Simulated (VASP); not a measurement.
# Pr: which moments are parallel?

Pr (space group P6₃/mmc, No. 194). Collinear spins, PBE in VASP. Arrows show the moments; their direction in space is only a way to draw them. Thin lines mark a cell that repeats in the calculation.

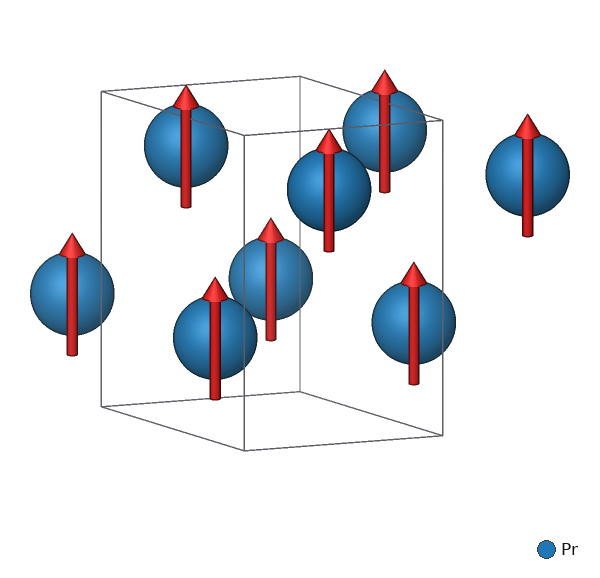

The Pr atoms carry 2.28 μB each, as VASP attributes them to the atoms. All Pr moments point the same way: the order is ferromagnetic. One run doesn't tell whether another order has a lower energy.

The underlying crystal structure is not the ambient form of Pr, or its cell was measured under non-ambient conditions.

Run time: 48 s on 1 MPI rank of Intel Xeon 6975P-C (Granite Rapids), shared host (VASP, SCF, PBE, spin-polarised, Pr, 2 atoms, k-mesh 5×5×3, cutoff 410 eV).
